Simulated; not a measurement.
# How the lattice of ZrB takes up heat

ZrB (space group Fm3̄m, No. 225), a = 4.863 Å. The phonons behind the curve were computed with PBEsol from force constants that density-functional perturbation theory gave on 4 × 4 × 4 wavevectors (a plane-wave cutoff of 420 eV and 16 × 16 × 16 k-points), at the computed lattice constants.

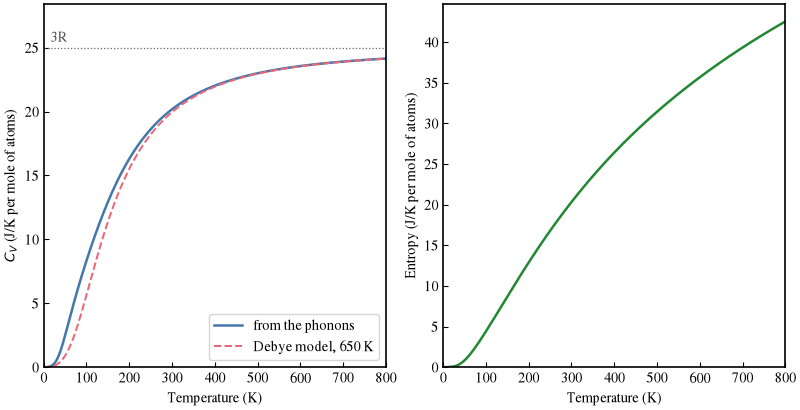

At 300 K the heat capacity is 20.2 J/K per mole of atoms, 81 % of the classical 3R = 24.9. It passes half of the classical value at 145 K. The highest phonon frequency is 537 cm⁻¹, which corresponds to 772 K: far below that temperature the stiffest modes are hardly excited. The dashed line is a Debye model with 650 K, taken from the second moment of the spectrum. It departs most near 85 K, where it is 2.8 J/K lower than the sum over the computed modes. The vibrational entropy at 300 K is 20.3 J/K per mole of atoms. The calculation is harmonic and at constant volume, so a measured heat capacity at constant pressure lies somewhat higher at high temperature.

Run time: 3.1 min on 4 threads of Arm Neoverse V2, shared host (DFPT phonons, PBEsol, ZrB, 2 atoms, k-mesh 16×16×16, cutoff 420 eV, q-mesh 4×4×4).
